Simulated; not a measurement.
## Geometry relaxation, with input and output: WS₂ (part 1 of 2)

The run: geometry relaxation of WS₂ (6 atoms in the cell). Method and program: DFT PBE, scalar-relativistic, plane waves, PAW, no spin polarisation.

The structure was made by swapping elements on the sites of another compound; it need not be a known phase. It belongs to a series of runs on one base structure; here: Mo -> W, Te -> S on all its sites, cell and atoms relaxed. Figures and captions count atoms from 1; the log counts them from 0 in places.

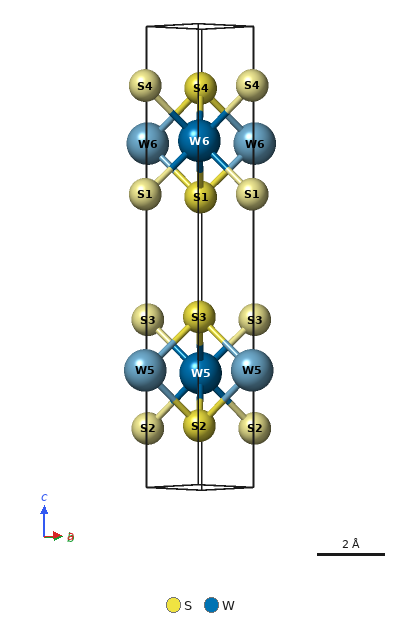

**Figure 1.** The starting structure (ball-and-stick view of the cell of the calculation, seen at an oblique angle; neighbours outside the cell are drawn fainter; atoms are numbered from 1 in the order of the input).

Input
```yaml
crystal:
  lattice:
    - [3.2259354187, 0.0, 0.0]
    - [-1.6129677094, 2.7937420236, 0.0]
    - [0.0, 0.0, 13.9059523784]
  atoms:
    - { symbol: S, position: [0.3333333333, 0.6666666667, 0.6320701836] }
    - { symbol: S, position: [0.6666666667, 0.3333333333, 0.1320701836] }
    - { symbol: S, position: [0.6666666667, 0.3333333333, 0.3679298164] }
    - { symbol: S, position: [0.3333333333, 0.6666666667, 0.8679298164] }
    - { symbol: W, position: [0.3333333333, 0.6666666667, 0.25] }
    - { symbol: W, position: [0.6666666667, 0.3333333333, 0.75] }
basis:
  ecutwfc: 420
kpoints:
  mp_grid: { grid: [6, 6, 2] }
hamiltonian:
  xc: pbe
scf:
  occupations: { method: gaussian, width: 0.1 }
output:
  forces: true
  stress: true
  eigenvalues: true
relax:
  adjacent_minimum: "off"
  f_tol: 0.05
  max_steps: 60
  cell: { stress_tol: 0.5 }
```

Machine: 1 thread of AMD EPYC (Zen 5), 32 GiB of memory available, shared host.

Launch command:
```bash
dft run input.yaml --threads 1 --pin off --max-ram 2560MiB --backend cpu --events-out ev --progress --plain --runs-dir out
```

The program's output
```
Engine: dft, x86_64-unknown-linux-gnu
Pseudopotentials: kind: paw
Pseudopotential: S, paw, valence charge 6, recommended cutoff 420 eV (normal), S.paw
Pseudopotential: W, paw, valence charge 14, recommended cutoff 420 eV (normal), W.paw
Functional definition: PBE
  parameter kappa = 0.804
  parameter beta = 0.06672455060314922
  exchange = pbe_x(kappa = kappa, mu = beta*pi^2/3)
  correlation = pbe_c(beta = beta)
Crystal: 6 atoms, lattice volume = 125.326 Å³
Basis set: ecut = 420 eV, 2483 PW (Γ), exchange–correlation on 48×48×192 points (8 copies of the dense FFT grid, shifted against one another)
Bands: 32, of which v1, the nominal top of the filled ones, is band 26 counted from 1 (25 counted from 0)
Symmetry: 24 space group operations
Space group: P63/mmc (ITA 194), of the structure as read, at distance tolerance 5.0e-5 Å
k-points: 14 of 72
Non-local potential: S, projectors of the file, l = 0: 2, l = 1: 2, l = 2: 2
Non-local potential: W, projectors of the file, l = 0: 3, l = 1: 2, l = 2: 2, l = 3: 1
PAW form: soft (Blöchl's): semilocal exchange-correlation on the pseudo side does not see the compensation charge
PAW one-centre angular grid: S, 110 points (default); XC on 64 Gauss nodes
PAW one-centre angular grid: W, 590 points (default); XC on 64 Gauss nodes
Initial density: superposition of atomic densities (neutral atoms: chi_scale 0, normalization atom), corrected by the library's trained network
Initial wavefunctions: pseudopotential atomic-orbital guess
Functional: x = pbe(κ = 0.804, μ = 0.2195149727645171), c = pbe(β = 0.06672455060314922)
SCF iter   1: F=—  HF=-24382.595970 eV  |F-HF|=—  |Δ(HF+E_count)|=         —  Δρ=5.33e-3  dr2=4.83e-2  ethr=1.77e-3  ⟨swp⟩=5.9  Hψ=1950  notcnv=0
preconditioner: auto → Resta (q_TF=auto, 2.356 Å⁻¹)  ε∞=7.4  [insulator: Δε(μ)=1.401 eV  Ē_g=7.878 eV  σ=0.100 eV  W_gap=1.00  n_scr=28 (ndim 8)  ℏωp=19.9 eV  f_vac=0.107  D(μ)=0.00/eV (n_scr^D=0)  ε∞_Penn≈7.4]
SCF iter   2: F=—  HF=-24382.598807 eV  |F-HF|=—  |Δ(HF+E_count)|=   2.84e-3  Δρ=2.78e-3  dr2=4.73e-3  ethr=9.30e-5  ⟨swp⟩=2.2  Hψ=660  notcnv=0
SCF iter   3: F=—  HF=-24382.601794 eV  |F-HF|=—  |Δ(HF+E_count)|=   2.99e-3  Δρ=1.41e-3  dr2=1.64e-3  ethr=9.10e-6  ⟨swp⟩=2.4  Hψ=628  notcnv=0
SCF iter   4: F=—  HF=-24382.603226 eV  |F-HF|=—  |Δ(HF+E_count)|=   1.43e-3  Δρ=1.67e-4  dr2=6.40e-5  ethr=3.15e-6  ⟨swp⟩=2.0  Hψ=626  notcnv=0
SCF iter   5: F=—  HF=-24382.603129 eV  |F-HF|=—  |Δ(HF+E_count)|=   9.67e-5  Δρ=5.18e-5  dr2=9.23e-6  ethr=1.23e-7  ⟨swp⟩=2.0  Hψ=671  notcnv=0
SCF iter   6: F=—  HF=-24382.603132 eV  |F-HF|=—  |Δ(HF+E_count)|=   3.33e-6  Δρ=1.77e-5  dr2=7.06e-7  ethr=1.77e-8  ⟨swp⟩=2.0  Hψ=620  notcnv=0
SCF iter   7: F=-24382.603133 eV  HF=-24382.603133 eV  |F-HF|=3.31e-8  |Δ(HF+E_count)|=   7.11e-7  Δρ=3.62e-6  dr2=1.84e-8  ethr=1.92e-10  ⟨swp⟩=9.9  Hψ=2173  notcnv=0
SCF 1 converged in 7 iterations: F = -24382.603133 eV  dr2 = 1.84e-8
  greatest PAW one-centre occupation: 1.000 electrons in one spin orbital (limit 2), on the W atom at site 5 (counted from 0), in its partial waves of l = 0
relax step   1: F+E_penalty+E_count = -24382.60313293 eV  Δ(F+E_penalty+E_count) = +0.000e0 eV  max|allowed force component| = 1.431e0 eV/Å  Δτ_max = 0.0000 Å  P = -8.363 GPa  Ω = 125.326 Å³  (7 SCF iters, dr2 threshold 1.00e-7 eV, accepted)
Crystal: 6 atoms, lattice volume = 124.033 Å³
Basis set: ecut = 420 eV, 2447 PW (Γ), exchange–correlation on 48×48×192 points (8 copies of the dense FFT grid, shifted against one another)
Initial density: handed on by an earlier stage of this run
Initial wavefunctions: those handed on with the density
iter 1 solved again at ethr=3.41e-4 eV; its pass at ethr=3.10e-3 eV (dr2=1.77e-1 eV) is discarded
SCF iter   1: F=—  HF=-24382.758389 eV  |F-HF|=—  |Δ(HF+E_count)|=         —  Δρ=1.15e-2  dr2=2.18e-1  ethr=3.41e-4  ⟨swp⟩=1.6  Hψ=2421  notcnv=0
eigensolver tolerance schedule calibrated: the retry pair's looser diagonalisation under-reported the residual by θ = 0.19 (0.20/decade); ethr = c·dr2/N_el runs at the constant in force after the calibration composes with the one it found (an armed cap, an earlier calibration), c = 2.6e-2
preconditioner: auto → Resta (q_TF=auto, 2.360 Å⁻¹)  ε∞=6.6  [insulator: Δε(μ)=0.920 eV  Ē_g=8.437 eV  σ=0.100 eV  W_gap=1.00  n_scr=28 (ndim 8)  ℏωp=20.0 eV  f_vac=0.161  D(μ)=0.00/eV (n_scr^D=0)  ε∞_Penn≈6.6]
SCF iter   2: F=—  HF=-24382.717845 eV  |F-HF|=—  |Δ(HF+E_count)|=   4.05e-2  Δρ=5.18e-3  dr2=2.75e-2  ethr=1.09e-4  ⟨swp⟩=3.0  Hψ=1006  notcnv=0
SCF iter   3: F=—  HF=-24382.711461 eV  |F-HF|=—  |Δ(HF+E_count)|=   6.38e-3  Δρ=2.44e-3  dr2=7.12e-3  ethr=1.38e-5  ⟨swp⟩=2.0  Hψ=700  notcnv=0
SCF iter   4: F=—  HF=-24382.710106 eV  |F-HF|=—  |Δ(HF+E_count)|=   1.35e-3  Δρ=3.52e-4  dr2=2.92e-4  ethr=3.57e-6  ⟨swp⟩=2.0  Hψ=700  notcnv=0
SCF iter   5: F=—  HF=-24382.710058 eV  |F-HF|=—  |Δ(HF+E_count)|=   4.78e-5  Δρ=8.17e-5  dr2=2.71e-5  ethr=1.46e-7  ⟨swp⟩=2.1  Hψ=697  notcnv=0
SCF iter   6: F=—  HF=-24382.710073 eV  |F-HF|=—  |Δ(HF+E_count)|=   1.43e-5  Δρ=2.41e-5  dr2=1.30e-6  ethr=1.36e-8  ⟨swp⟩=2.2  Hψ=755  notcnv=0
SCF iter   7: F=-24382.710075 eV  HF=-24382.710075 eV  |F-HF|=6.66e-8  |Δ(HF+E_count)|=   2.03e-6  Δρ=4.66e-6  dr2=2.62e-8  ethr=3.01e-10  ⟨swp⟩=8.6  Hψ=2081  notcnv=0
SCF 2 converged in 7 iterations: F = -24382.710075 eV  dr2 = 2.62e-8
relax step   2: F+E_penalty+E_count = -24382.71007471 eV  Δ(F+E_penalty+E_count) = -1.069e-1 eV  max|allowed force component| = 1.325e0 eV/Å  Δτ_max = 0.1443 Å  P = +5.433 GPa  Ω = 124.033 Å³  energy of the carried Pulay correction = +1.704e-4 eV  (7 SCF iters, dr2 threshold 6.00e-7 eV, accepted)
Crystal: 6 atoms, lattice volume = 120.891 Å³
Basis set: ecut = 420 eV, 2363 PW (Γ), exchange–correlation on 48×48×192 points (8 copies of the dense FFT grid, shifted against one another)
iter 1 solved again at ethr=8.84e-5 eV; its pass at ethr=3.10e-3 eV (dr2=4.60e-2 eV) is discarded
SCF iter   1: F=—  HF=-24382.879637 eV  |F-HF|=—  |Δ(HF+E_count)|=         —  Δρ=6.70e-3  dr2=4.43e-2  ethr=8.84e-5  ⟨swp⟩=1.7  Hψ=2356  notcnv=0
preconditioner: auto → Resta (q_TF=auto, 2.370 Å⁻¹)  ε∞=6.9  [insulator: Δε(μ)=1.460 eV  Ē_g=8.326 eV  σ=0.100 eV  W_gap=1.00  n_scr=28 (ndim 8)  ℏωp=20.3 eV  f_vac=0.113  D(μ)=0.00/eV (n_scr^D=0)  ε∞_Penn≈6.9]
SCF iter   2: F=—  HF=-24382.870535 eV  |F-HF|=—  |Δ(HF+E_count)|=   9.10e-3  Δρ=3.43e-3  dr2=1.31e-2  ethr=8.53e-5  ⟨swp⟩=2.3  Hψ=572  notcnv=0
SCF iter   3: F=—  HF=-24382.867799 eV  |F-HF|=—  |Δ(HF+E_count)|=   2.74e-3  Δρ=1.32e-3  dr2=3.20e-3  ethr=2.51e-5  ⟨swp⟩=2.1  Hψ=629  notcnv=0
SCF iter   4: F=—  HF=-24382.867291 eV  |F-HF|=—  |Δ(HF+E_count)|=   5.08e-4  Δρ=3.20e-4  dr2=3.14e-4  ethr=6.15e-6  ⟨swp⟩=2.3  Hψ=635  notcnv=0
SCF iter   5: F=—  HF=-24382.867484 eV  |F-HF|=—  |Δ(HF+E_count)|=   1.93e-4  Δρ=9.25e-5  dr2=2.73e-5  ethr=6.03e-7  ⟨swp⟩=2.2  Hψ=659  notcnv=0
SCF iter   6: F=—  HF=-24382.867506 eV  |F-HF|=—  |Δ(HF+E_count)|=   2.19e-5  Δρ=2.03e-5  dr2=8.70e-7  ethr=5.25e-8  ⟨swp⟩=2.0  Hψ=664  notcnv=0
SCF iter   7: F=-24382.867508 eV  HF=-24382.867508 eV  |F-HF|=4.74e-8  |Δ(HF+E_count)|=   2.25e-6  Δρ=3.40e-6  dr2=1.22e-8  ethr=1.15e-9  ⟨swp⟩=7.1  Hψ=2019  notcnv=0
SCF 3 converged in 7 iterations: F = -24382.867508 eV  dr2 = 1.22e-8
relax step   3: F+E_penalty+E_count = -24382.86750815 eV  Δ(F+E_penalty+E_count) = -1.574e-1 eV  max|allowed force component| = 1.602e-1 eV/Å  Δτ_max = 0.0958 Å  P = -0.037 GPa  Ω = 120.891 Å³  energy of the carried Pulay correction = +5.916e-4 eV  (7 SCF iters, dr2 threshold 6.00e-7 eV, accepted)
Crystal: 6 atoms, lattice volume = 122.734 Å³
Basis set: ecut = 420 eV, 2411 PW (Γ), exchange–correlation on 48×48×192 points (8 copies of the dense FFT grid, shifted against one another)
iter 1 solved again at ethr=7.68e-6 eV; its pass at ethr=3.10e-3 eV (dr2=3.99e-3 eV) is discarded
SCF iter   1: F=—  HF=-24382.874074 eV  |F-HF|=—  |Δ(HF+E_count)|=         —  Δρ=1.45e-3  dr2=3.56e-3  ethr=7.68e-6  ⟨swp⟩=2.1  Hψ=2335  notcnv=0
preconditioner: auto → Resta (q_TF=auto, 2.364 Å⁻¹)  ε∞=6.9  [insulator: Δε(μ)=1.492 eV  Ē_g=8.289 eV  σ=0.100 eV  W_gap=1.00  n_scr=28 (ndim 8)  ℏωp=20.1 eV  f_vac=0.132  D(μ)=0.00/eV (n_scr^D=0)  ε∞_Penn≈6.9]
SCF iter   2: F=—  HF=-24382.873464 eV  |F-HF|=—  |Δ(HF+E_count)|=   6.10e-4  Δρ=8.23e-4  dr2=1.03e-3  ethr=6.84e-6  ⟨swp⟩=1.6  Hψ=543  notcnv=0
SCF iter   3: F=—  HF=-24382.873274 eV  |F-HF|=—  |Δ(HF+E_count)|=   1.90e-4  Δρ=2.17e-4  dr2=2.11e-4  ethr=1.97e-6  ⟨swp⟩=2.0  Hψ=638  notcnv=0
SCF iter   4: F=—  HF=-24382.873331 eV  |F-HF|=—  |Δ(HF+E_count)|=   5.68e-5  Δρ=9.75e-5  dr2=2.57e-5  ethr=4.05e-7  ⟨swp⟩=2.0  Hψ=572  notcnv=0
SCF iter   5: F=—  HF=-24382.873338 eV  |F-HF|=—  |Δ(HF+E_count)|=   7.35e-6  Δρ=3.02e-5  dr2=2.14e-6  ethr=4.95e-8  ⟨swp⟩=2.1  Hψ=690  notcnv=0
SCF iter   6: F=-24382.873341 eV  HF=-24382.873340 eV  |F-HF|=1.79e-7  |Δ(HF+E_count)|=   2.35e-6  Δρ=5.84e-6  dr2=7.55e-8  ethr=1.15e-9  ⟨swp⟩=6.9  Hψ=1955  notcnv=0
SCF 4 converged in 6 iterations: F = -24382.873341 eV  dr2 = 7.55e-8
relax step   4: F+E_penalty+E_count = -24382.87334066 eV  Δ(F+E_penalty+E_count) = -5.833e-3 eV  max|allowed force component| = 2.677e-2 eV/Å  Δτ_max = 0.0213 Å  P = -0.216 GPa  Ω = 122.734 Å³  energy of the carried Pulay correction = +3.432e-4 eV  (6 SCF iters, dr2 threshold 6.00e-7 eV, accepted)
Crystal: 6 atoms, lattice volume = 123.390 Å³
Basis set: ecut = 420 eV, 2423 PW (Γ), exchange–correlation on 48×48×192 points (8 copies of the dense FFT grid, shifted against one another)
iter 1 solved again at ethr=1.50e-6 eV; its pass at ethr=3.10e-3 eV (dr2=7.82e-4 eV) is discarded
SCF iter   1: F=—  HF=-24382.874626 eV  |F-HF|=—  |Δ(HF+E_count)|=         —  Δρ=8.65e-4  dr2=7.17e-4  ethr=1.50e-6  ⟨swp⟩=3.0  Hψ=2452  notcnv=0
preconditioner: auto → Resta (q_TF=auto, 2.362 Å⁻¹)  ε∞=6.8  [insulator: Δε(μ)=1.496 eV  Ē_g=8.298 eV  σ=0.100 eV  W_gap=1.00  n_scr=28 (ndim 8)  ℏωp=20.1 eV  f_vac=0.137  D(μ)=0.00/eV (n_scr^D=0)  ε∞_Penn≈6.8]
SCF iter   2: F=—  HF=-24382.874523 eV  |F-HF|=—  |Δ(HF+E_count)|=   1.04e-4  Δρ=4.37e-4  dr2=1.68e-4  ethr=1.38e-6  ⟨swp⟩=2.1  Hψ=516  notcnv=0
SCF iter   3: F=—  HF=-24382.874512 eV  |F-HF|=—  |Δ(HF+E_count)|=   1.11e-5  Δρ=1.78e-4  dr2=4.09e-5  ethr=3.22e-7  ⟨swp⟩=2.6  Hψ=671  notcnv=0
SCF iter   4: F=—  HF=-24382.874505 eV  |F-HF|=—  |Δ(HF+E_count)|=   6.53e-6  Δρ=3.74e-5  dr2=4.62e-6  ethr=7.86e-8  ⟨swp⟩=2.6  Hψ=701  notcnv=0
SCF iter   5: F=—  HF=-24382.874515 eV  |F-HF|=—  |Δ(HF+E_count)|=   9.45e-6  Δρ=1.04e-5  dr2=4.06e-7  ethr=8.89e-9  ⟨swp⟩=2.0  Hψ=629  notcnv=0
SCF iter   6: F=—  HF=-24382.874515 eV  |F-HF|=—  |Δ(HF+E_count)|=   3.71e-7  Δρ=2.19e-6  dr2=6.87e-9  ethr=7.81e-10  ⟨swp⟩=2.0  Hψ=659  notcnv=0
SCF iter   7: F=-24382.874515 eV  HF=-24382.874515 eV  |F-HF|=6.77e-10  |Δ(HF+E_count)|=   2.64e-8  Δρ=4.58e-7  dr2=3.46e-10  ethr=1.15e-11  ⟨swp⟩=5.2  Hψ=1689  notcnv=0
SCF 5 converged in 7 iterations: F = -24382.874515 eV  dr2 = 3.46e-10
relax step   5: F+E_penalty+E_count = -24382.87451495 eV  Δ(F+E_penalty+E_count) = -1.174e-3 eV  max|allowed force component| = 1.438e-2 eV/Å  Δτ_max = 0.0117 Å  P = +0.071 GPa  Ω = 123.390 Å³  energy of the carried Pulay correction = +2.556e-4 eV  (7 SCF iters, accepted)
Crystal: 6 atoms, lattice volume = 125.430 Å³
Basis set: ecut = 420 eV, 2459 PW (Γ), exchange–correlation on 48×48×192 points (8 copies of the dense FFT grid, shifted against one another)
iter 1 solved again at ethr=7.86e-6 eV; its pass at ethr=3.10e-3 eV (dr2=4.09e-3 eV) is discarded
SCF iter   1: F=—  HF=-24382.876696 eV  |F-HF|=—  |Δ(HF+E_count)|=         —  Δρ=2.13e-3  dr2=4.07e-3  ethr=7.86e-6  ⟨swp⟩=2.4  Hψ=2725  notcnv=0
preconditioner: auto → Resta (q_TF=auto, 2.356 Å⁻¹)  ε∞=6.7  [insulator: Δε(μ)=1.542 eV  Ē_g=8.304 eV  σ=0.100 eV  W_gap=1.00  n_scr=28 (ndim 8)  ℏωp=19.9 eV  f_vac=0.155  D(μ)=0.00/eV (n_scr^D=0)  ε∞_Penn≈6.7]
SCF iter   2: F=—  HF=-24382.876104 eV  |F-HF|=—  |Δ(HF+E_count)|=   5.91e-4  Δρ=1.11e-3  dr2=1.21e-3  ethr=7.84e-6  ⟨swp⟩=1.9  Hψ=518  notcnv=0
SCF iter   3: F=—  HF=-24382.876024 eV  |F-HF|=—  |Δ(HF+E_count)|=   8.06e-5  Δρ=4.02e-4  dr2=3.08e-4  ethr=2.32e-6  ⟨swp⟩=2.1  Hψ=602  notcnv=0
SCF iter   4: F=—  HF=-24382.876015 eV  |F-HF|=—  |Δ(HF+E_count)|=   9.02e-6  Δρ=1.13e-4  dr2=4.06e-5  ethr=5.93e-7  ⟨swp⟩=2.3  Hψ=642  notcnv=0
SCF iter   5: F=—  HF=-24382.875931 eV  |F-HF|=—  |Δ(HF+E_count)|=   8.39e-5  Δρ=2.82e-5  dr2=3.07e-6  ethr=7.81e-8  ⟨swp⟩=2.0  Hψ=612  notcnv=0
SCF iter   6: F=—  HF=-24382.875934 eV  |F-HF|=—  |Δ(HF+E_count)|=   3.22e-6  Δρ=6.97e-6  dr2=9.24e-8  ethr=5.91e-9  ⟨swp⟩=2.1  Hψ=670  notcnv=0
SCF iter   7: F=-24382.875934 eV  HF=-24382.875934 eV  |F-HF|=7.32e-9  |Δ(HF+E_count)|=   2.22e-7  Δρ=1.62e-6  dr2=5.61e-9  ethr=1.15e-11  ⟨swp⟩=4.0  Hψ=2100  notcnv=0
SCF 6 converged in 7 iterations: F = -24382.875934 eV  dr2 = 5.61e-9
relax step   6: F+E_penalty+E_count = -24382.87593441 eV  Δ(F+E_penalty+E_count) = -1.419e-3 eV  max|allowed force component| = 5.240e-2 eV/Å  Δτ_max = 0.0286 Å  P = +0.332 GPa  Ω = 125.430 Å³  energy of the carried Pulay correction = -1.350e-5 eV  (7 SCF iters, accepted)
Crystal: 6 atoms, lattice volume = 127.035 Å³
Basis set: ecut = 420 eV, 2497 PW (Γ), exchange–correlation on 48×48×192 points (8 copies of the dense FFT grid, shifted against one another)
iter 1 solved again at ethr=3.76e-6 eV; its pass at ethr=3.10e-3 eV (dr2=1.96e-3 eV) is discarded
SCF iter   1: F=—  HF=-24382.876958 eV  |F-HF|=—  |Δ(HF+E_count)|=         —  Δρ=1.44e-3  dr2=1.90e-3  ethr=3.76e-6  ⟨swp⟩=2.1  Hψ=2666  notcnv=0
preconditioner: auto → Resta (q_TF=auto, 2.351 Å⁻¹)  ε∞=6.7  [insulator: Δε(μ)=1.577 eV  Ē_g=8.305 eV  σ=0.100 eV  W_gap=1.00  n_scr=28 (ndim 8)  ℏωp=19.8 eV  f_vac=0.164  D(μ)=0.00/eV (n_scr^D=0)  ε∞_Penn≈6.7]
SCF iter   2: F=—  HF=-24382.876669 eV  |F-HF|=—  |Δ(HF+E_count)|=   2.89e-4  Δρ=7.77e-4  dr2=6.70e-4  ethr=3.65e-6  ⟨swp⟩=1.5  Hψ=461  notcnv=0
SCF iter   3: F=—  HF=-24382.876626 eV  |F-HF|=—  |Δ(HF+E_count)|=   4.26e-5  Δρ=2.20e-4  dr2=1.14e-4  ethr=1.29e-6  ⟨swp⟩=2.0  Hψ=640  notcnv=0
SCF iter   4: F=—  HF=-24382.876592 eV  |F-HF|=—  |Δ(HF+E_count)|=   3.40e-5  Δρ=9.23e-5  dr2=2.31e-5  ethr=2.19e-7  ⟨swp⟩=2.2  Hψ=631  notcnv=0
SCF iter   5: F=—  HF=-24382.876600 eV  |F-HF|=—  |Δ(HF+E_count)|=   7.54e-6  Δρ=2.95e-5  dr2=3.07e-6  ethr=4.43e-8  ⟨swp⟩=2.1  Hψ=661  notcnv=0
SCF iter   6: F=—  HF=-24382.876601 eV  |F-HF|=—  |Δ(HF+E_count)|=   9.04e-7  Δρ=1.91e-5  dr2=8.13e-7  ethr=5.90e-9  ⟨swp⟩=2.0  Hψ=696  notcnv=0
SCF iter   7: F=-24382.876601 eV  HF=-24382.876601 eV  |F-HF|=2.09e-8  |Δ(HF+E_count)|=   8.29e-8  Δρ=2.38e-6  dr2=1.10e-8  ethr=1.15e-9  ⟨swp⟩=5.9  Hψ=1804  notcnv=0
SCF 7 converged in 7 iterations: F = -24382.876601 eV  dr2 = 1.10e-8
relax step   7: F+E_penalty+E_count = -24382.87660080 eV  Δ(F+E_penalty+E_count) = -6.664e-4 eV  max|allowed force component| = 4.104e-2 eV/Å  Δτ_max = 0.0189 Å  P = +0.274 GPa  Ω = 127.035 Å³  energy of the carried Pulay correction = -2.223e-4 eV  (7 SCF iters, dr2 threshold 6.00e-7 eV, accepted)
Crystal: 6 atoms, lattice volume = 128.586 Å³
Basis set: ecut = 420 eV, 2545 PW (Γ), exchange–correlation on 48×48×192 points (8 copies of the dense FFT grid, shifted against one another)
iter 1 solved again at ethr=2.92e-6 eV; its pass at ethr=3.10e-3 eV (dr2=1.52e-3 eV) is discarded
```
